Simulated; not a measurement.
# H_i (4-fold void) (+1) in a 64-atom cell of MgS (F-43m)

Wanted: the geometry of H_i (4-fold void) at charge +1 in MgS (F-43m), and the states that it brings. We take a cell of 64 host atoms with 1 H put in.

Main program and level: unnamed code; plane-wave PAW DFT, PBEsol; relaxation and single points of a defect supercell at fixed charge in a uniform background.

**1. Starting point**

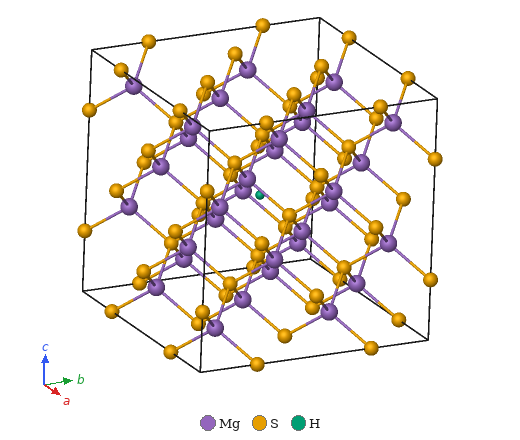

Start, viewed slightly off an axis; magnesium purple, sulfur orange, hydrogen teal. Some periodic images of atoms are drawn too.

The cell holds 65 atoms: 32 Mg, 32 S and 1 H. Cell: a = 11.303 Å, b = 11.303 Å, c = 11.303 Å, α = 90.0°, β = 90.0°, γ = 90.0°. It derives from MgS (space group F-43m). Nearest the centre at fractional (0.375, 0.625, 0.375): H65 at 0.00 Å, Mg28 at 2.45 Å, Mg50 at 2.45 Å, Mg19 at 2.45 Å, Mg57 at 2.45 Å, S21 at 2.83 Å, S24 at 2.83 Å, S23 at 2.83 Å. The cell carries charge +1.

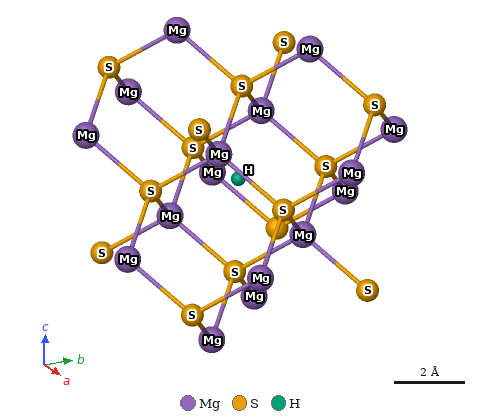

The atoms within 5 Å of the centre.

As a file:

```xyz
65
Lattice="11.3031 0.0000 0.0000 0.0000 0.0000 -11.3031 0.0000 11.3031 0.0000" Properties=species:S:1:pos:R:3 pbc="T T T"
Mg    0.0000    0.0000    0.0000
Mg    0.0000    2.8258   -2.8258
Mg    2.8258    2.8258    0.0000
Mg    2.8258    0.0000   -2.8258
S     1.4129    4.2386   -1.4129
S     1.4129    1.4129   -4.2386
S     4.2386    1.4129   -1.4129
S     4.2386    4.2386   -4.2386
Mg    0.0000    5.6515    0.0000
Mg    0.0000    8.4773   -2.8258
Mg    2.8258    8.4773    0.0000
Mg    2.8258    5.6515   -2.8258
S     1.4129    9.8902   -1.4129
S     1.4129    7.0644   -4.2386
S     4.2386    7.0644   -1.4129
S     4.2386    9.8902   -4.2386
Mg    0.0000    0.0000   -5.6515
Mg    0.0000    2.8258   -8.4773
Mg    2.8258    2.8258   -5.6515
Mg    2.8258    0.0000   -8.4773
S     1.4129    4.2386   -7.0644
S     1.4129    1.4129   -9.8902
S     4.2386    1.4129   -7.0644
S     4.2386    4.2386   -9.8902
Mg    0.0000    5.6515   -5.6515
Mg    0.0000    8.4773   -8.4773
Mg    2.8258    8.4773   -5.6515
Mg    2.8258    5.6515   -8.4773
S     1.4129    9.8902   -7.0644
S     1.4129    7.0644   -9.8902
S     4.2386    7.0644   -7.0644
S     4.2386    9.8902   -9.8902
Mg    5.6515    0.0000    0.0000
Mg    5.6515    2.8258   -2.8258
Mg    8.4773    2.8258    0.0000
Mg    8.4773    0.0000   -2.8258
S     7.0644    4.2386   -1.4129
S     7.0644    1.4129   -4.2386
S     9.8902    1.4129   -1.4129
S     9.8902    4.2386   -4.2386
Mg    5.6515    5.6515    0.0000
Mg    5.6515    8.4773   -2.8258
Mg    8.4773    8.4773    0.0000
Mg    8.4773    5.6515   -2.8258
S     7.0644    9.8902   -1.4129
S     7.0644    7.0644   -4.2386
S     9.8902    7.0644   -1.4129
S     9.8902    9.8902   -4.2386
Mg    5.6515    0.0000   -5.6515
Mg    5.6515    2.8258   -8.4773
Mg    8.4773    2.8258   -5.6515
Mg    8.4773    0.0000   -8.4773
S     7.0644    4.2386   -7.0644
S     7.0644    1.4129   -9.8902
S     9.8902    1.4129   -7.0644
S     9.8902    4.2386   -9.8902
Mg    5.6515    5.6515   -5.6515
Mg    5.6515    8.4773   -8.4773
Mg    8.4773    8.4773   -5.6515
Mg    8.4773    5.6515   -8.4773
S     7.0644    9.8902   -7.0644
S     7.0644    7.0644   -9.8902
S     9.8902    7.0644   -7.0644
S     9.8902    9.8902   -9.8902
H     4.2386    4.2386   -7.0644
```

Known beforehand: the electronic dielectric constant, 4.14, and the static one, 6.69, from a response run on this crystal (DFPT, PBEsol) at that run's own cell.

The cell's shortest repeat is 11.3 Å.

**2. Relaxing the atoms, PBEsol**

Each atom starts 0.03 Å or so off its site in a random direction: a symmetric start keeps its symmetry, and would miss off-centre moves and Jahn–Teller distortions. Forces are taken at the zone centre alone. The cell holds 1 electron fewer than the neutral one, with a uniform background that keeps it neutral on the whole.

File qp1.relax_smeared/input.yaml:

```yaml
crystal:
  lattice:
    - [5.6515324, 0.0, 0.0]
    - [0.0, 0.0, -5.6515324]
    - [0.0, 5.6515324, 0.0]
  atoms:
    - { symbol: Mg, position: [0.0, 0.0, 0.0] }
    - { symbol: Mg, position: [0.0, 0.5, 0.5] }
    - { symbol: Mg, position: [0.5, 0.0, 0.5] }
    - { symbol: Mg, position: [0.5, 0.5, 0.0] }
    - { symbol: S, position: [0.25, 0.25, 0.75] }
    - { symbol: S, position: [0.25, 0.75, 0.25] }
    - { symbol: S, position: [0.75, 0.25, 0.25] }
    - { symbol: S, position: [0.75, 0.75, 0.75] }
  supercell: [2, 2, 2]
  defects: [{ interstitial: { symbol: H, position: [0.375, 0.625, 0.375] } }]
total_charge: 1
basis:
  ecutwfc: 420
  xc_grid: 2
hamiltonian:
  xc: pbesol
kpoints:
  mp_grid: { grid: [1, 1, 1] }
scf:
  occupations: { method: fermi_dirac, width: 0.01 }
  max_iter: 60
output:
  forces: true
  charged_corrections: { epsilon: 4.14, static_epsilon: 6.69 }
relax:
  f_tol: 0.01
  max_steps: 80
  random_displacement: { amplitude: 0.03, seed: 7 }
checkpoint:
  write: "../qp1.relax_smeared.run"
  compress: false
  write_wavefunctions: true
  write_every: 100000
```

Started as:

```sh
> dft run input.yaml --threads 4 --pin off --max-ram 7536MiB --backend cpu --events-out ev --progress --plain --runs-dir out
```

Numbers of over 12 decimals in the logs are rounded to 6 here.

Output:

```text
[... repeated set-up lines and file paths are left out, and long positions are rounded to six places ...]
Engine: dft, x86_64-unknown-linux-gnu
Pseudopotentials: kind: paw
Pseudopotential: Mg, paw, valence charge 10, recommended cutoff 420 eV (normal), Mg.paw
Pseudopotential: S, paw, valence charge 6, recommended cutoff 420 eV (normal), S.paw
Pseudopotential: H, paw, valence charge 1, recommended cutoff 420 eV (normal), H.paw
Functional definition: PBEsol
  exchange = pbesol_x
  correlation = pbesol_c
Crystal: 65 atoms, lattice volume = 1444.071 Å³
Basis set: ecut = 420 eV, 28257 PW (Γ), exchange–correlation on 160×160×160 points (8 copies of the dense FFT grid, shifted against one another)
Bands: 321, of which v1, the nominal top of the filled ones, is band 256 counted from 1 (255 counted from 0)
Symmetry: 1 space group operations
k-points: 1
Non-local potential: Mg, projectors of the file, l = 0: 3, l = 1: 2, l = 2: 1
Non-local potential: S, projectors of the file, l = 0: 2, l = 1: 2, l = 2: 2
Non-local potential: H, projectors of the file, l = 0: 2, l = 1: 1
PAW form: soft (Blöchl's): semilocal exchange-correlation on the pseudo side does not see the compensation charge
PAW frozen core: Mg, regenerated for the run's functional, and the local potential with it (the file was generated under x = pbe(κ = 0.804, μ = 0.219515), c = pbe(β = 0.066725))
PAW frozen core: S, regenerated for the run's functional, and the local potential with it (the file was generated under x = pbe(κ = 0.804, μ = 0.219515), c = pbe(β = 0.066725))
PAW one-centre angular grid: Mg, 110 points (default); XC on 64 Gauss nodes
PAW one-centre angular grid: S, 110 points (default); XC on 64 Gauss nodes
PAW one-centre angular grid: H, 110 points (default); XC on 64 Gauss nodes
Initial density: superposition of atomic densities (neutral atoms scaled as one to the charged cell's electrons: chi_scale 0, normalization atom), corrected by the library's trained network
Initial wavefunctions: pseudopotential atomic-orbital guess
Functional: x = pbesol(κ = 0.804, μ = 0.123457), c = pbesol(β = 0.046)
SCF iter   1: F=—  HF=-89610.402310 eV  |F-HF|=—  |Δ(HF+E_count)|=         —  Δρ=1.25e-2  dr2=6.66e0  ethr=1.77e-3  ⟨swp⟩=6.0  Hψ=1205  notcnv=0  defer=19
preconditioner: auto → Resta (q_TF=auto, 2.295 Å⁻¹)  ε∞=3.6  [insulator: Δε(μ)=1.820 eV  Ē_g=9.777 eV  σ=0.010 eV  W_gap=1.00  n_scr=304 (ndim 8)  ℏωp=15.6 eV  f_vac=0.020  D(μ)=0.00/eV (n_scr^D=0)  ε∞_Penn≈3.6]
SCF iter   2: F=—  HF=-89608.790259 eV  |F-HF|=—  |Δ(HF+E_count)|=    1.61e0  Δρ=4.12e-3  dr2=6.68e-1  ethr=1.30e-3  ⟨swp⟩=3.0  Hψ=472  notcnv=0  defer=60
SCF iter   3: F=—  HF=-89608.599850 eV  |F-HF|=—  |Δ(HF+E_count)|=   1.90e-1  Δρ=1.92e-3  dr2=7.21e-2  ethr=1.30e-4  ⟨swp⟩=3.0  Hψ=507  notcnv=0  defer=60
SCF iter   4: F=—  HF=-89608.602121 eV  |F-HF|=—  |Δ(HF+E_count)|=   2.27e-3  Δρ=1.32e-3  dr2=7.77e-2  ethr=1.41e-5  ⟨swp⟩=3.0  Hψ=363  notcnv=0  defer=60
SCF iter   5: F=—  HF=-89608.587732 eV  |F-HF|=—  |Δ(HF+E_count)|=   1.44e-2  Δρ=4.09e-4  dr2=6.69e-3  ethr=1.41e-5  ⟨swp⟩=2.0  Hψ=471  notcnv=0  defer=60
SCF iter   6: F=—  HF=-89608.588758 eV  |F-HF|=—  |Δ(HF+E_count)|=   1.03e-3  Δρ=1.11e-3  dr2=5.57e-2  ethr=1.31e-6  ⟨swp⟩=2.0  Hψ=393  notcnv=0  defer=60
SCF iter   7: F=—  HF=-89608.587082 eV  |F-HF|=—  |Δ(HF+E_count)|=   1.68e-3  Δρ=1.90e-4  dr2=1.55e-3  ethr=1.31e-6  ⟨swp⟩=2.0  Hψ=358  notcnv=0  defer=60
SCF iter   8: F=—  HF=-89608.586282 eV  |F-HF|=—  |Δ(HF+E_count)|=   8.00e-4  Δρ=3.53e-5  dr2=4.94e-5  ethr=3.02e-7  ⟨swp⟩=1.0  Hψ=261  notcnv=0  defer=60
SCF iter   9: F=—  HF=-89608.586285 eV  |F-HF|=—  |Δ(HF+E_count)|=   2.32e-6  Δρ=3.13e-5  dr2=4.27e-5  ethr=9.65e-9  ⟨swp⟩=2.0  Hψ=262  notcnv=0  defer=60
SCF iter  10: F=—  HF=-89608.586283 eV  |F-HF|=—  |Δ(HF+E_count)|=   1.72e-6  Δρ=1.38e-5  dr2=8.48e-6  ethr=8.33e-9  ⟨swp⟩=1.0  Hψ=261  notcnv=0  defer=60
SCF iter  11: F=-89608.586282 eV  HF=-89608.586282 eV  |F-HF|=2.45e-7  |Δ(HF+E_count)|=   4.53e-7  Δρ=2.69e-6  dr2=3.11e-7  ethr=4.88e-10  ⟨swp⟩=3.0  Hψ=709  notcnv=0
SCF 1 converged in 11 iterations: F = -89608.586282 eV  dr2 = 3.11e-7
  greatest PAW one-centre occupation: 1.000 electrons in one spin orbital (limit 2), on the Mg atom at site 34 (counted from 0), in its partial waves of l = 0
relax step   1: F+E_penalty+E_count = -89608.58628222 eV  Δ(F+E_penalty+E_count) = +0.000e0 eV  max|allowed force component| = 4.871e-1 eV/Å  Δτ_max = 0.0000 Å  (11 SCF iters, dr2 threshold 2.50e-6 eV, accepted)
[... the SCF cycles and remarks between the steps are left out from here to the last step ...]
relax step   2: F+E_penalty+E_count = -89608.88751049 eV  Δ(F+E_penalty+E_count) = -3.012e-1 eV  max|allowed force component| = 2.527e-1 eV/Å  Δτ_max = 0.0963 Å  (6 SCF iters, dr2 threshold 1.48e-5 eV, accepted)
relax step   3: F+E_penalty+E_count = -89609.04671143 eV  Δ(F+E_penalty+E_count) = -1.592e-1 eV  max|allowed force component| = 4.589e-1 eV/Å  Δτ_max = 0.1912 Å  (6 SCF iters, dr2 threshold 3.99e-6 eV, accepted)
relax step   4: F+E_penalty+E_count = -89609.23854861 eV  Δ(F+E_penalty+E_count) = -1.918e-1 eV  max|allowed force component| = 7.302e-1 eV/Å  Δτ_max = 0.1954 Å  (5 SCF iters, dr2 threshold 5.67e-5 eV, accepted)
relax step   5: F+E_penalty+E_count = -89609.49624881 eV  Δ(F+E_penalty+E_count) = -2.577e-1 eV  max|allowed force component| = 9.289e-1 eV/Å  Δτ_max = 0.1953 Å  (4 SCF iters, dr2 threshold 1.00e-4 eV, accepted)
relax step   6: F+E_penalty+E_count = -89609.78449497 eV  Δ(F+E_penalty+E_count) = -2.882e-1 eV  max|allowed force component| = 1.072e0 eV/Å  Δτ_max = 0.1954 Å  (4 SCF iters, dr2 threshold 1.00e-4 eV, accepted)
relax step   7: F+E_penalty+E_count = -89610.07770370 eV  Δ(F+E_penalty+E_count) = -2.932e-1 eV  max|allowed force component| = 1.203e0 eV/Å  Δτ_max = 0.1953 Å  (4 SCF iters, dr2 threshold 1.00e-4 eV, accepted)
relax step   8: F+E_penalty+E_count = -89610.48333922 eV  Δ(F+E_penalty+E_count) = -4.056e-1 eV  max|allowed force component| = 1.519e0 eV/Å  Δτ_max = 0.1952 Å  (5 SCF iters, dr2 threshold 1.00e-4 eV, accepted)
relax step   9: F+E_penalty+E_count = -89610.92502765 eV  Δ(F+E_penalty+E_count) = -4.417e-1 eV  max|allowed force component| = 1.026e0 eV/Å  Δτ_max = 0.1952 Å  (5 SCF iters, dr2 threshold 1.00e-4 eV, accepted)
relax step  10: F+E_penalty+E_count = -89611.05540604 eV  Δ(F+E_penalty+E_count) = -1.304e-1 eV  max|allowed force component| = 2.596e0 eV/Å  Δτ_max = 0.1951 Å  (4 SCF iters, dr2 threshold 1.00e-4 eV, accepted)
relax step  11: F+E_penalty+E_count = -89611.24601165 eV  Δ(F+E_penalty+E_count) = -1.906e-1 eV  max|allowed force component| = 5.821e-1 eV/Å  Δτ_max = 0.2000 Å  (5 SCF iters, dr2 threshold 1.00e-4 eV, accepted)
relax step  12: F+E_penalty+E_count = -89611.29298730 eV  Δ(F+E_penalty+E_count) = -4.698e-2 eV  max|allowed force component| = 2.290e-1 eV/Å  Δτ_max = 0.2000 Å  (5 SCF iters, dr2 threshold 2.12e-5 eV, accepted)
relax step  13: F+E_penalty+E_count = -89611.31544503 eV  Δ(F+E_penalty+E_count) = -2.246e-2 eV  max|allowed force component| = 2.545e-1 eV/Å  Δτ_max = 0.1807 Å  (5 SCF iters, dr2 threshold 3.28e-6 eV, accepted)
relax step  14: F+E_penalty+E_count = -89611.32482246 eV  Δ(F+E_penalty+E_count) = -9.377e-3 eV  max|allowed force component| = 1.806e-1 eV/Å  Δτ_max = 0.0552 Å  (4 SCF iters, dr2 threshold 1.00e-5 eV, accepted)
relax step  15: F+E_penalty+E_count = -89611.33539336 eV  Δ(F+E_penalty+E_count) = -1.057e-2 eV  max|allowed force component| = 4.132e-2 eV/Å  Δτ_max = 0.1392 Å  (5 SCF iters, dr2 threshold 1.64e-5 eV, accepted)
relax step  16: F+E_penalty+E_count = -89611.33862868 eV  Δ(F+E_penalty+E_count) = -3.235e-3 eV  max|allowed force component| = 4.111e-2 eV/Å  Δτ_max = 0.0595 Å  (6 SCF iters, dr2 threshold 1.07e-7 eV, accepted)
relax step  17: F+E_penalty+E_count = -89611.33571257 eV  Δ(F+E_penalty+E_count) = +2.916e-3 eV  max|allowed force component| = 2.406e-1 eV/Å  Δτ_max = 0.1952 Å  (7 SCF iters, dr2 threshold 1.06e-7 eV, rejected (line search))
relax step  18: F+E_penalty+E_count = -89611.34241817 eV  Δ(F+E_penalty+E_count) = -3.789e-3 eV  max|allowed force component| = 1.652e-2 eV/Å  Δτ_max = 0.0976 Å  (7 SCF iters, accepted)
relax step  19: F+E_penalty+E_count = -89611.34428706 eV  Δ(F+E_penalty+E_count) = -1.869e-3 eV  max|allowed force component| = 7.646e-2 eV/Å  Δτ_max = 0.0989 Å  (6 SCF iters, accepted)
relax step  20: F+E_penalty+E_count = -89611.34466450 eV  Δ(F+E_penalty+E_count) = -3.774e-4 eV  max|allowed force component| = 5.650e-2 eV/Å  Δτ_max = 0.0264 Å  (4 SCF iters, dr2 threshold 9.45e-7 eV, accepted)
relax step  21: F+E_penalty+E_count = -89611.34531751 eV  Δ(F+E_penalty+E_count) = -6.530e-4 eV  max|allowed force component| = 1.298e-2 eV/Å  Δτ_max = 0.0408 Å  (4 SCF iters, dr2 threshold 1.74e-6 eV, accepted)
relax step  22: F+E_penalty+E_count = -89611.34526440 eV  Δ(F+E_penalty+E_count) = +5.311e-5 eV  max|allowed force component| = 1.620e-2 eV/Å  Δτ_max = 0.0252 Å  (5 SCF iters, rejected (line search))
relax step  23: F+E_penalty+E_count = -89611.34531768 eV  Δ(F+E_penalty+E_count) = -1.717e-7 eV  max|allowed force component| = 1.302e-2 eV/Å  Δτ_max = 0.0000 Å  (5 SCF iters, accepted)
relax step  24: F+E_penalty+E_count = -89611.34526220 eV  Δ(F+E_penalty+E_count) = +5.548e-5 eV  max|allowed force component| = 1.660e-2 eV/Å  Δτ_max = 0.0256 Å  (5 SCF iters, rejected (line search))
relax step  25: F+E_penalty+E_count = -89611.34540225 eV  Δ(F+E_penalty+E_count) = -8.457e-5 eV  max|allowed force component| = 4.983e-3 eV/Å  Δτ_max = 0.0128 Å  (5 SCF iters, accepted)
SCF iter   1: F=—  HF=-89611.346137 eV  |F-HF|=—  |Δ(HF+E_count)|=         —  Δρ=2.38e-4  dr2=3.91e-4  ethr=1.24e-6  ⟨swp⟩=7.0  Hψ=804  notcnv=0  defer=55
SCF iter   2: F=—  HF=-89611.346114 eV  |F-HF|=—  |Δ(HF+E_count)|=   2.23e-5  Δρ=1.28e-4  dr2=1.16e-4  ethr=7.63e-8  ⟨swp⟩=2.0  Hψ=531  notcnv=0  defer=56
SCF iter   3: F=—  HF=-89611.346102 eV  |F-HF|=—  |Δ(HF+E_count)|=   1.21e-5  Δρ=8.93e-6  dr2=1.63e-6  ethr=2.26e-8  ⟨swp⟩=2.0  Hψ=448  notcnv=0  defer=56
SCF iter   4: F=—  HF=-89611.345433 eV  |F-HF|=—  |Δ(HF+E_count)|=   6.69e-4  Δρ=3.49e-6  dr2=2.43e-7  ethr=3.19e-10  ⟨swp⟩=2.0  Hψ=485  notcnv=0  defer=56
SCF iter   5: F=-89611.345433 eV  HF=-89611.345433 eV  |F-HF|=1.72e-9  |Δ(HF+E_count)|=   6.89e-8  Δρ=6.79e-7  dr2=9.93e-9  ethr=1.95e-11  ⟨swp⟩=4.0  Hψ=952  notcnv=0
SCF 26 converged in 5 iterations: F = -89611.345433 eV  dr2 = 9.93e-9
relax step  26: F+E_penalty+E_count = -89611.34543292 eV  Δ(F+E_penalty+E_count) = -3.067e-5 eV  max|allowed force component| = 3.802e-3 eV/Å  Δτ_max = 0.0218 Å  (5 SCF iters, accepted)
NSCF: frozen V_eff on 1 k-points
the band table was solved once a step of the walk had ended and its energy, with any forces and stress, was formed, with the checks that follow a solve (1301 applications of the Hamiltonian). They found nothing against the state; [...]
SCF converged after 5 iterations
Free energy (F): -89611.345433 eV
Harris-Foulkes:  -89611.345433 eV  (|F-HF|=1.72e-9)
Internal energy: -89611.345433 eV  (E = F + TS)
E sigma→0 (E₀):  -89611.345433 eV
Fermi energy:    4.775282 eV
--- Per-component energies (eV) ---
  E_band       = -11784.831812
  E_kinetic    = 5890.549965
  E_local      = -60266.604373  (includes V_loc(G=0)·N_el)
  E_nonlocal   = 3982.279048
  E_hartree    = 21820.509029
  E_xc         = -4020.179089
  E_vxc        = -4020.910676  (∫ρ·V_xc dr)
  E_paw        = -27692.588338  (= ΣΔE_a)
  E_vpaw       = -1011.163782  (= ΣTr[D̂ρ^β])
  E_aug_tail   = -0.001152  (compensation charges beyond the density's cutoff)
  E_ewald      = -29329.176493
  E_core_change = 3.865970  (= ΣΔE_core)
  E_smearing   = -0.000000  (= −TS)
  E_closure    = 0.000000  (closes the sum)
  E_deformation_potential = 10.553474  (in the stress; not in F)
  Σ components = -89611.345433   (vs F -89611.345433, Δ=0.00e0)
--- Forces (eV/Å), atoms counted from 1 ---
  atom   1  Mg    -0.00009827     0.00006585    -0.00001049
  atom   2  Mg    -0.00022081    -0.00002532     0.00009243
  [... 5 atoms left out ...]
  atom   8  S      0.00035027    -0.00008093    -0.00001361
  [... 10 atoms left out ...]
  atom  19  Mg     0.00004998     0.00012884    -0.00039829
  [... 1 atom left out ...]
  atom  21  S     -0.00001428    -0.00021163     0.00010014
  [... 2 atoms left out ...]
  atom  24  S     -0.00018155    -0.00020045     0.00002771
  [... 3 atoms left out ...]
  atom  28  Mg     0.00007959     0.00008349    -0.00004404
  [... 2 atoms left out ...]
  atom  31  S     -0.00011249     0.00014686     0.00001020
  [... 18 atoms left out ...]
  atom  50  Mg     0.00004714    -0.00003754     0.00022149
  [... 2 atoms left out ...]
  atom  53  S     -0.00004176     0.00004408     0.00067603
  [... 3 atoms left out ...]
  atom  57  Mg    -0.00004556     0.00005487    -0.00016175
  [... 7 atoms left out ...]
  atom  65  H     -0.00310102    -0.00312756    -0.00380269
  max |Σ_I F_I| component: 3.68e-5 eV/Å
--- Charged-cell corrections in eV (Makov–Payne, q = +1.000 e, ε = 6.690) ---
  F (periodic)     = -89611.345433  (uncorrected; the corrections below are reported, never added to it)
  E_corr1          = +0.270150  (monopole, q²α_M/2εL)
  F Makov-Payne    = -89611.075283  (F + E_corr1; no measured alignment; for a localised charge, not one spread in a band: unchecked)
  no potential alignment in this run, which stands beside a crystal: run the host's input off dft write-host-input, and read the two finished runs by dft place-levels (neither reads a slab, a wire or a sheet, whose cell leaves a vacuum)
--- Band table (eV) ---
  k-point 0: bands = ["-70.8955", "-70.4775", "-70.4772", "-70.4760", [... 313 left out ...] "10.6764", "10.7402", "10.9246", "10.9251"]
--- Relaxed structure (26 steps of the walk, 23 accepted, 0 SCFs on fresh bases) ---
  F+E_penalty+E_count = -89611.34543292 eV   max|allowed force component| = 3.802e-3 eV/Å
  atoms:
    - { symbol: Mg, position: [-0.003184, 0.003430, 0.002935] }
    - { symbol: Mg, position: [-0.002283, 0.250298, 0.253252] }
    [... 5 atoms left out ...]
    - { symbol: S, position: [0.374542, 0.376260, 0.377313] }
    [... 10 atoms left out ...]
    - { symbol: Mg, position: [0.236488, 0.492730, 0.260848] }
    [... 1 atom left out ...]
    - { symbol: S, position: [0.121787, 0.627836, 0.378872] }
    [... 2 atoms left out ...]
    - { symbol: S, position: [0.372422, 0.878436, 0.378864] }
    [... 3 atoms left out ...]
    - { symbol: Mg, position: [0.248491, 0.751754, 0.503341] }
    [... 2 atoms left out ...]
    - { symbol: S, position: [0.373727, 0.626512, 0.626778] }
    [... 18 atoms left out ...]
    - { symbol: Mg, position: [0.507527, 0.763694, 0.260863] }
    [... 2 atoms left out ...]
    - { symbol: S, position: [0.624023, 0.625700, 0.377347] }
    [... 3 atoms left out ...]
    - { symbol: Mg, position: [0.499282, 0.500970, 0.504079] }
    [... 7 atoms left out ...]
    - { symbol: H, position: [0.458990, 0.540936, 0.212256] }
```

It took 2.2 min on 4 threads of Intel Xeon Platinum 8488C (Sapphire Rapids), shared host; peak memory 1.7 GiB; 7.9 min of CPU time.

(Continued in part 2 of 2.)

[Logs are printed without paths, hosts, clocks, repeated set-up lines and the standing remarks that a program may print on its own settings, such as how far it seeks lower states.]

[Hosts, paths, dates, database ids (printed as entryN), source tags and the programs' standing remarks are cut or masked in the printed files.]

[A defect's name tells the site on which it was built; relaxed atoms can leave that site.]

[For some hosts the program warned that the k-mesh of the response run may be too coarse for force constants and the static dielectric constant; such warnings are not shown here.]
